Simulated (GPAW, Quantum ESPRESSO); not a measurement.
**Be K-edge XANES of Be (Im-3m)**

Aim: the Be K edge of Be (Im-3m) by two routes, a Lanczos recursion (XSpectra) and a sum over empty bands (GPAW), to see which features are robust.

Method: core-hole supercells, plane-wave PAW LDA (first program; GPAW 26.7.0 follows as the second), in Quantum ESPRESSO 7.5.

This is not the structure that Be takes at ambient pressure and room temperature (hexagonal, No. 194); it is a model or a phase of other conditions.

## 1. Starting point

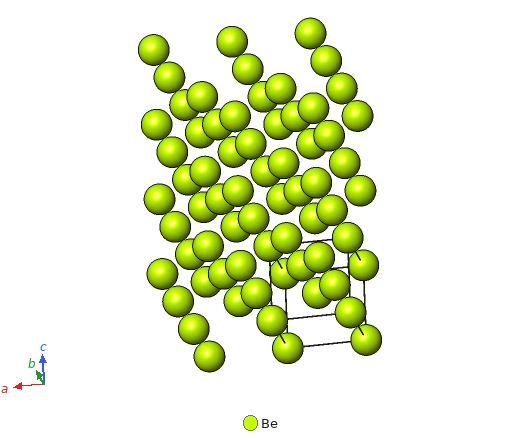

The cell as given, from a free direction (beryllium green). 2×3×3 cells are drawn. This picture shows the conventional cell, with its axes. Some periodic images of atoms are drawn too.

## 2. The field without a hole (Quantum ESPRESSO)

A plain self-consistent run shows whether there is a gap, which decides the set-up of the core-hole run.

The PAW data sets are made with ld1.x, with reconstruction data.

scf.in

```
&control
   calculation='scf', prefix='x', pseudo_dir='../pp', outdir='tmp', tprnfor=.true.
/
&system
   ibrav=0, nat=1, ntyp=1, nbnd=5
   ecutwfc=40, ecutrho=220
   occupations='smearing', smearing='mv', degauss=0.015
/
&electrons
   conv_thr=1.0e-08, electron_maxstep=120
   mixing_beta=0.5
/
ATOMIC_SPECIES
Be3 1.0 Be.lda-n-kjpaw.UPF
CELL_PARAMETERS angstrom
  -1.25312095 1.25312095 1.25312095
  1.25312095 -1.25312095 1.25312095
  1.25312095 1.25312095 -1.25312095
ATOMIC_POSITIONS crystal
Be3  0.00000000 0.00000000 0.00000000
K_POINTS automatic
15 15 15 0 0 0
```

Launch:

```sh
$ OMP_NUM_THREADS=1 mpirun --oversubscribe --bind-to none -np 4 pw.x -nk 4 -in scf.in > scf.out
```

The log of the run:

```text
     [... banner and references ...]
using ibrav=0 with symmetry is DISCOURAGED, use correct ibrav instead

     G-vector sticks info
     --------------------

     Using Slab Decomposition

     bravais-lattice index     =            0
     lattice parameter (alat)  =       4.1016  a.u.
     unit-cell volume          =      53.1172 (a.u.)^3
     number of atoms/cell      =            1
     number of atomic types    =            1
     number of electrons       =         2.00
     number of Kohn-Sham states=            5
     kinetic-energy cutoff     =      40.0000  Ry
     charge density cutoff     =     220.0000  Ry
     scf convergence threshold =      1.0E-08
     mixing beta               =       0.5000
     number of iterations used =            8  plain     mixing
     Exchange-correlation= SLA  PZ   NOGX NOGC
                           (   1   1   0   0   0   0   0)

     celldm(1)=   4.101592  celldm(2)=   0.000000  celldm(3)=   0.000000
     celldm(4)=   0.000000  celldm(5)=   0.000000  celldm(6)=   0.000000

     crystal axes: (cart. coord. in units of alat)
               a(1) = (  -0.577350   0.577350   0.577350 )
               a(2) = (   0.577350  -0.577350   0.577350 )
               a(3) = (   0.577350   0.577350  -0.577350 )

     reciprocal axes: (cart. coord. in units 2 pi/alat)
               b(1) = ( -0.000000  0.866025  0.866025 )
               b(2) = (  0.866025 -0.000000  0.866025 )
               b(3) = (  0.866025  0.866025  0.000000 )

     PseudoPot. #1 for Be:     Pseudo is Projector augmented-wave + core cor, Zval =  2.0

     atomic species   valence    mass     pseudopotential
     Be3               2.00     1.00000     Be( 1.00)

     48 Sym. Ops., with inversion, found

   Cartesian axes

     site n.     atom                  positions (alat units)
         1        Be3    tau(   1) = (   0.0000000   0.0000000   0.0000000  )

     number of k points=   120  Marzari-Vanderbilt smearing, width (Ry)=  0.0150

     Number of k-points >= 100: set verbosity='high' to print them.

     Dense  grid:     2899 G-vectors     FFT dimensions: (  20,  20,  20)

     Smooth grid:     1865 G-vectors     FFT dimensions: (  18,  18,  18)

     Initial potential from superposition of free atoms

     starting charge       1.9998, renormalised to       2.0000
     Starting wfcs are    4 randomized atomic wfcs +    1 random wfcs
     Checking if some PAW data can be deallocated...

     per-process dynamical memory:     7.3 Mb

     Self-consistent Calculation

     iteration #  1     ecut=    40.00 Ry     beta= 0.50
     Davidson diagonalization with overlap
     ethr =  1.00E-02,  avg # of iterations =  6.0

     Threshold (ethr) on eigenvalues was too large:
     Diagonalizing with lowered threshold

     Davidson diagonalization with overlap
     c_bands:  1 eigenvalues not converged
     c_bands:  1 eigenvalues not converged
     c_bands:  1 eigenvalues not converged
     c_bands:  1 eigenvalues not converged
     ethr =  9.79E-06,  avg # of iterations = 10.7

     total energy              =      -6.44182529 Ry
     estimated scf accuracy    <       0.00014965 Ry

     iteration #  2     ecut=    40.00 Ry     beta= 0.50
     Davidson diagonalization with overlap
     ethr =  7.48E-06,  avg # of iterations =  1.4

     total energy              =      -6.44225725 Ry
     estimated scf accuracy    <       0.00003868 Ry

     iteration #  3     ecut=    40.00 Ry     beta= 0.50
     Davidson diagonalization with overlap
     ethr =  1.93E-06,  avg # of iterations =  1.9

     total energy              =      -6.44225858 Ry
     estimated scf accuracy    <       0.00000001 Ry

     iteration #  4     ecut=    40.00 Ry     beta= 0.50
     Davidson diagonalization with overlap
     ethr =  5.62E-10,  avg # of iterations =  4.5

     total energy              =      -6.44225898 Ry
     estimated scf accuracy    <       0.00000002 Ry

     iteration #  5     ecut=    40.00 Ry     beta= 0.50
     Davidson diagonalization with overlap
     ethr =  5.62E-10,  avg # of iterations =  1.1

     End of self-consistent calculation

     Number of k-points >= 100: set verbosity='high' to print the bands.

     the Fermi energy is     8.7045 ev

!    total energy              =      -6.44225898 Ry
     total all-electron energy =       -29.202254 Ry
     estimated scf accuracy    <          2.1E-09 Ry
     smearing contrib. (-TS)   =      -0.00000790 Ry
     internal energy E=F+TS    =      -6.44225108 Ry

     The total energy is F=E-TS. E is the sum of the following terms:
     one-electron contribution =       2.09857226 Ry
     hartree contribution      =       0.00037475 Ry
     xc contribution           =      -1.64701705 Ry
     ewald contribution        =      -3.07360500 Ry
     one-center paw contrib.   =      -3.82057604 Ry

     convergence has been achieved in   5 iterations

     Forces acting on atoms (cartesian axes, Ry/au):

     atom    1 type  1   force =     0.00000000    0.00000000    0.00000000

     Total force =     0.000000     Total SCF correction =     0.000000

     XML data file, charge density, pseudopotentials, collected wavefunctions

=------------------------------------------------------------------------------=
   JOB DONE.
=------------------------------------------------------------------------------=
```

Wall time 1.2 s (4 MPI ranks of Arm Neoverse V2, shared host); peak memory 0.04 GiB.

Absorbing atoms carry a label of their own (element plus a letter or digit), as the spectrum program needs them as separate species.

The mesh shows no gap, so the system is treated as a metal and the core electron is put at the Fermi level (neutral cell).

## 3. Spectrum without a core hole, Be atom 1 (Quantum ESPRESSO)

This cheap baseline ignores the attraction of the hole: it shows the absorber's empty states as they are in the ground state.

The absorber has 8 Be at 2.17 Å and 6 Be at 2.51 Å (cube and octahedron, as in bcc, site symmetry m-3m).

xspectra.in

```
&input_xspectra
   calculation='xanes_dipole', edge='K'
   prefix='x', outdir='tmp', xiabs=1, xe0=8.7045
   xonly_plot=.false., x_save_file='xanes.sav'
   xniter=3000, xcheck_conv=20, xerror=0.005
   xcoordcrys=.false., xepsilon(1)=1, xepsilon(2)=0, xepsilon(3)=0
/
&plot
   xnepoint=413, xemin=-10, xemax=45, terminator=.true., cut_occ_states=.true.
   xgamma=0.4
/
&pseudos
   filecore='../Be.wfc'
/
&cut_occ
   cut_desmooth=0.1, cut_stepl=0.05, cut_stepu=0.05, cut_ierror=1e-5
/
16 16 16 0 0 0
```

Launch:

```sh
$ OMP_NUM_THREADS=1 mpirun --oversubscribe --bind-to none -np 4 xspectra.x -nk 4 -in xspectra.in > xspectra.out
```

The log of the run:

```text
     [... banner and references ...]
Reading input_file

     calculation: xanes_dipole

     xepsilon  [cartesian coordinates]:   1.000000   0.000000   0.000000

     xonly_plot: FALSE
        => complete calculation: Lanczos + spectrum plot

     filecore (core-wavefunction file): ../Be.wfc

     main plot parameters:
        cut_occ_states: TRUE
        gamma_mode:  constant
        -> using xgamma [eV]:  0.40
        xemin [eV]: -10.00
        xemax [eV]:  45.00
        xnepoint:  413
        xe0 [eV]:   8.704500 (energy zero read in input file)

[...]
Results of STEP 1 successfully written in x_save_file
     x_save_file name:
     ->  xanes.sav
     x_save_file version:  2

     ... End STEP 1 ...

     ... Begin STEP 2 ...

     The spectrum is calculated using the following parameters:
        xe0 [eV]:    8.7045
        the occupied states are elimintate from the spectrum
        xemin [eV]: -10.00
        xemax [eV]:  45.00
        xnepoint:  413
        constant broadening parameter [eV]:    0.400
        Core level energy [eV]:  -111.5
         (from electron binding energy of neutral atoms in X-ray data booklet)

     Cross-section successfully written in xanes.dat

     ... End STEP 2 ...

                                END JOB XSpectra
```

It took 16 s on 4 MPI ranks; peak memory 0.27 GiB; 64 s of CPU time.

The Be K spectrum, Be atom 1, no core hole (energy from the energy zero of the input (xe0, at the border of filled and empty states); intensity scaled to a mean of 1 over the first 20 eV; the points at xe0, where the cut of filled states can leave a spike, are interpolated):

```csv
E (eV),intensity
-2.0,0.03
-0.5,0.10
1.0,0.50
2.5,0.54
4.0,0.66
5.5,0.80
7.0,0.91
8.5,0.97
10.0,1.10
11.5,1.46
13.0,1.34
14.5,1.45
16.0,2.06
17.5,1.27
19.0,0.54
20.5,0.42
22.0,0.36
23.5,0.49
25.0,0.68
26.5,1.14
28.0,0.81
29.5,0.80
31.0,0.82
```

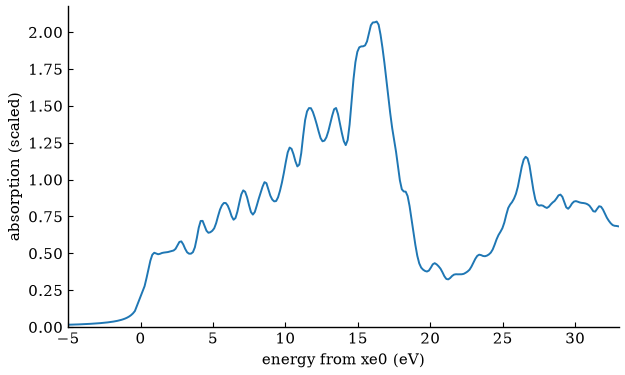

The Be K edge, Be atom 1, no core hole: main maxima at 11.6, 13.5 and 16.3 eV.

Main maxima below 24 eV (height): 2.8 eV (0.58), 7.1 eV (0.93), 8.6 eV (0.98), 10.3 eV (1.22), 11.6 eV (1.48), 13.5 eV (1.49) and 16.3 eV (2.07). A K edge sees empty p states on the absorber.

## 4. Another broadening

The final state's lifetime shortens with energy, so measured features broaden above the edge; the saved Lanczos coefficients are redrawn with a width that grows.

xspectra_plot.in

```
&input_xspectra
   calculation='xanes_dipole', edge='K'
   prefix='x', outdir='tmp', xiabs=1, xe0=8.7045
   xonly_plot=.true., x_save_file='xanes.sav'
   xniter=3000, xcheck_conv=20, xerror=0.005
   xcoordcrys=.false., xepsilon(1)=1, xepsilon(2)=0, xepsilon(3)=0
/
&plot
   xnepoint=413, xemin=-10, xemax=45, terminator=.true., cut_occ_states=.true.
   gamma_mode='variable', gamma_energy(1)=4, gamma_energy(2)=25, gamma_value(1)=0.3, gamma_value(2)=2.5
/
&pseudos
   filecore='../Be.wfc'
/
&cut_occ
   cut_desmooth=0.1, cut_stepl=0.05, cut_stepu=0.05, cut_ierror=1e-5
/
16 16 16 0 0 0
```

Launch:

```sh
$ OMP_NUM_THREADS=1 xspectra.x -in xspectra_plot.in > xspectra_plot.out
```

The log of the run:

```text
     [... banner and references ...]
Reading input_file
     -------------------------------------------------------------------------

     calculation: xanes_dipole

     xonly_plot: TRUE
        => only the spectrum plot

     main plot parameters:
        cut_occ_states: TRUE
        gamma_mode:  variable
        -> first, constant up to point ( 4.00, 0.30) [eV]
        -> then, linear up to point (25.00, 2.50) [eV]
        -> finally, constant up to xemax
        xemin [eV]: -10.00
        xemax [eV]:  45.00
        xnepoint:  413
[...]
xemin [eV]: -10.00
        xemax [eV]:  45.00
        xnepoint:  413
        energy-dependent broadening parameter:
         -> first, constant up to point ( 4.00, 0.30) [eV]
         -> then, linear up to point (25.00, 2.50) [eV]
         -> finally, constant up to xemax
        Core level energy [eV]:  -111.5
         (from electron binding energy of neutral atoms in X-ray data booklet)

     Cross-section successfully written in xanes.dat

     -------------------------------------------------------------------------
                                END JOB XSpectra
     -------------------------------------------------------------------------
[key lines of the parts left out:]
Fermi level [eV]:   9.0195
```

It took 21 s on 1 MPI rank; peak memory 0.33 GiB.

With a Lorentzian half width 0.3 eV up to 4 eV, rising linearly to 2.5 eV at 25 eV, the maxima are 0.9 eV (0.57), 2.8 eV (0.65), 4.2 eV (0.82), 5.8 eV (0.87), 7.1 eV (0.91) and 15.5 eV (1.58).

## 5. Reference energy of the supercell (Quantum ESPRESSO)

The photon energy needs a difference of total energies, so the cell and mesh of the coming hole run are first run without a hole.

scf.in

```
&control
   calculation='scf', prefix='x', pseudo_dir='../pp', outdir='tmp', tprnfor=.true.
/
&system
   ibrav=0, nat=15, ntyp=1, nbnd=19
   ecutwfc=40, ecutrho=220
   occupations='smearing', smearing='mv', degauss=0.015
/
&electrons
   conv_thr=1.5e-07, electron_maxstep=120
   mixing_beta=0.5
/
ATOMIC_SPECIES
Be 1.0 Be.lda-n-kjpaw.UPF
CELL_PARAMETERS angstrom
  3.75936285 -1.25312095 -3.75936285
  3.75936285 -3.75936285 1.25312095
  -3.75936285 -1.25312095 -3.75936285
ATOMIC_POSITIONS crystal
Be   0.00000000 0.00000000 0.00000000
Be   0.26666667 0.20000000 0.13333333
Be   0.53333333 0.40000000 0.26666667
Be   0.13333333 0.60000000 0.06666667
Be   0.80000000 0.60000000 0.40000000
Be   0.66666667 0.00000000 0.33333333
Be   0.06666667 0.80000000 0.53333333
Be   0.40000000 0.80000000 0.20000000
Be   0.93333333 0.20000000 0.46666667
Be   0.20000000 0.40000000 0.60000000
Be   0.46666667 0.60000000 0.73333333
Be   0.33333333 0.00000000 0.66666667
Be   0.73333333 0.80000000 0.86666667
Be   0.60000000 0.20000000 0.80000000
Be   0.86666667 0.40000000 0.93333333
K_POINTS automatic
6 6 6 0 0 0
```

Launch:

```sh
$ OMP_NUM_THREADS=1 mpirun --oversubscribe --bind-to none -np 4 pw.x -nk 4 -in scf.in > scf.out
```

The log of the run:

```text
     [... banner and references ...]
[banner, memory and clock lines left out]
Found identity + (  0.2667  0.2000  0.1333) symmetry
     This is a supercell, fractional translations are disabled
     using ibrav=0 with symmetry is DISCOURAGED, use correct ibrav instead

     G-vector sticks info

     bravais-lattice index     =            0
     lattice parameter (alat)  =      10.3221  a.u.
     unit-cell volume          =     796.7587 (a.u.)^3
[...]
atom    3 type  1   force =     0.00000626   -0.00000002    0.00000943
[...]
atom   14 type  1   force =     0.00000000   -0.00001050   -0.00000475
     atom   15 type  1   force =    -0.00000626   -0.00000002    0.00000943

     Total force =     0.000039     Total SCF correction =     0.000033
     SCF correction compared to forces is large: reduce conv_thr to get better values

     XML data file, charge density, pseudopotentials, collected wavefunctions
[key lines of the parts left out:]
!    total energy              =     -96.63430401 Ry
the Fermi energy is     8.8898 ev
convergence has been achieved in   6 iterations
```

Run time: 15 s. Hardware: 4 MPI ranks; peak memory 0.09 GiB.

Reference energy: -5959.759 eV with the cores included.

## 6. The atom with a core hole (Quantum ESPRESSO)

The final state has one core electron fewer, so a PAW data set is made for an atom with that hole.

Be.lda-n-kjpaw-1sch.ld1.in

```
&input
   title='Be', zed=4., rel=1, iswitch=3, dft='PZ',
   config='1s1 2s2 2p1'
/
&inputp
   file_pseudopw='Be.lda-n-kjpaw-1sch.UPF', author='',
   lpaw=.true.,
   pseudotype=3,
   lloc=-1,
   rcloc=0.9,
   which_augfun='PSQ',
   rmatch_augfun_nc=.true.,
   nlcc=.true.,
   new_core_ps=.true.,
   rcore=1.2,
   tm=.true.,
   zval=3,
   lgipaw_reconstruction=.true., use_paw_as_gipaw=.true.
/
4
2S  1  0  2.00  0.00  1.40  1.80  0.0
2S  2  0  0.00  6.50  1.40  1.80  0.0
2P  2  1  1.00  0.00  1.70  1.80  0.0
2P  2  1  0.00  6.30  1.70  1.80  0.0
```

Launch:

```sh
$ ld1.x < Be.lda-n-kjpaw-1sch.ld1.in > Be.lda-n-kjpaw-1sch.ld1.out
```

The log of the run:

```text
     [... banner and references ...]
PAW data will be used for GIPAW calculation
     --------------------------- All-electron run ----------------------------

     Be
     scalar relativistic calculation

     atomic number is  4.00
     dft =PZ   lsd =0 sic =0 latt =0  beta=0.20 tr2=1.0E-14
     Exchange-correlation= PZ
                           (   1   1   0   0   0   0   0)
     mesh =1041 r(mesh) = 100.85720 a.u. xmin = -7.00 dx = 0.01250
     1 Ry =  13.60569312 eV, c = 137.03599908

     n l     nl                  e(Ry)          e(Ha)          e(eV)
     1 0     1S 1( 1.00)       -10.0231        -5.0116      -136.3719
     2 0     2S 1( 2.00)        -0.6026        -0.3013        -8.1987
     2 1     2P 1( 1.00)        -0.3187        -0.1593        -4.3360

     final scf error:  9.4E-15 reached in  23 iterations

     Etot =     -20.246821 Ry,     -10.123410 Ha,    -275.472027 eV

     Ekin =      20.019801 Ry,      10.009900 Ha,     272.383262 eV
     Encl =     -46.578626 Ry,     -23.289313 Ha,    -633.734485 eV
     Eh   =       9.776597 Ry,       4.888298 Ha,     133.017373 eV
     Exc  =      -3.464592 Ry,      -1.732296 Ha,     -47.138176 eV

     normalization and overlap integrals

     s(1S/1S) =  1.000000  <r> =   0.3930  <r2> =    0.2083  r(max) =   0.2563
     s(1S/2S) = -0.000058
     s(2S/2S) =  1.000000  <r> =   2.1552  <r2> =    5.5878  r(max) =   1.6925
     s(2P/2P) =  1.000000  <r> =   2.2104  <r2> =    6.2684  r(max) =   1.5507

     ------------------------ End of All-electron run ------------------------

     --------------------- Generating PAW atomic setup --------------------

      Generating local potential from pseudized AE potential:
      Matching radius rcloc =   0.9000

[...]
(   1   1   0   0   0   0   0)
     mesh =1041 r(mesh) = 100.85720 a.u. xmin = -7.00 dx = 0.01250
     1 Ry =  13.60569312 eV, c = 137.03599908

     n l     nl                  e(Ry)          e(Ha)          e(eV)
[...]
final scf error:  9.4E-15 reached in  23 iterations

     Etot =     -20.246821 Ry,     -10.123410 Ha,    -275.472027 eV

     Ekin =      20.019801 Ry,      10.009900 Ha,     272.383262 eV
     Encl =     -46.578626 Ry,     -23.289313 Ha,    -633.734485 eV
     Eh   =       9.776597 Ry,       4.888298 Ha,     133.017373 eV
     Exc  =      -3.464592 Ry,      -1.732296 Ha,     -47.138176 eV

     normalization and overlap integrals

     s(1S/1S) =  1.000000  <r> =   0.3930  <r2> =    0.2083  r(max) =   0.2563
     s(1S/2S) = -0.000058
     s(2S/2S) =  1.000000  <r> =   2.1552  <r2> =    5.5878  r(max) =   1.6925
     s(2P/2P) =  1.000000  <r> =   2.2104  <r2> =    6.2684  r(max) =   1.5507

     ------------------------ End of All-electron run ------------------------

     ---------------------- Testing the pseudopotential ----------------------

     Be
     scalar relativistic calculation

     atomic number is  4.00   valence charge is  3.00
     dft = SLA  PZ   NOGX NOGC   lsd =0 sic =0 latt =0  beta=0.20 tr2=1.0E-14
     mesh =1041 r(mesh) = 100.85720 xmin = -7.00 dx = 0.01250

     n l     nl             e AE (Ry)        e PS (Ry)    De AE-PS (Ry)
     1 0     2S   1( 2.00)       -0.60259       -0.60259        0.00000
     2 1     2P   1( 1.00)       -0.31869       -0.31869        0.00000

     eps = 1.3E-15  iter =  3

     Etot =     -20.246821 Ry,     -10.123410 Ha,    -275.472027 eV
     Etotps =    -6.665767 Ry,      -3.332884 Ha,     -90.692381 eV

     Ekin =       5.081042 Ry,       2.540521 Ha,      69.131094 eV
     Encl =     -12.063194 Ry,      -6.031597 Ha,    -164.128116 eV
     Ehrt =       3.780977 Ry,       1.890488 Ha,      51.442811 eV
     Ecxc =      -3.464592 Ry,      -1.732296 Ha,     -47.138170 eV
     (Ecc =      -0.105260 Ry,      -0.052630 Ha,      -1.432134 eV)

     ---------------------- End of pseudopotential test ----------------------
```

Run time: 0.61 s. Hardware: 1 MPI rank; peak memory 0.12 GiB.

Removing the core electron and adding it to the valence shell costs the free atom 117.7 eV.

(Continued in part 2 of 4.)

[Banner, clock and machine lines of the logs are left out without a mark of their own.]

[Logs are printed without paths, hosts, clocks, repeated set-up lines and the standing remarks that a program may print on its own settings, such as how far it seeks lower states.]

[Hosts, paths, dates, database ids (printed as entryN), source tags and the programs' standing remarks are cut or masked in the printed files.]

[Lists of maxima count a maximum above −3 eV only where it reaches 4 % of the highest in the window and stands out from its surroundings by 2 % of it (1.5 % where it reaches 55 %); shoulders and weaker maxima are passed over, and of the rest the first, up to two pre-edge ones and the few strongest are named.]
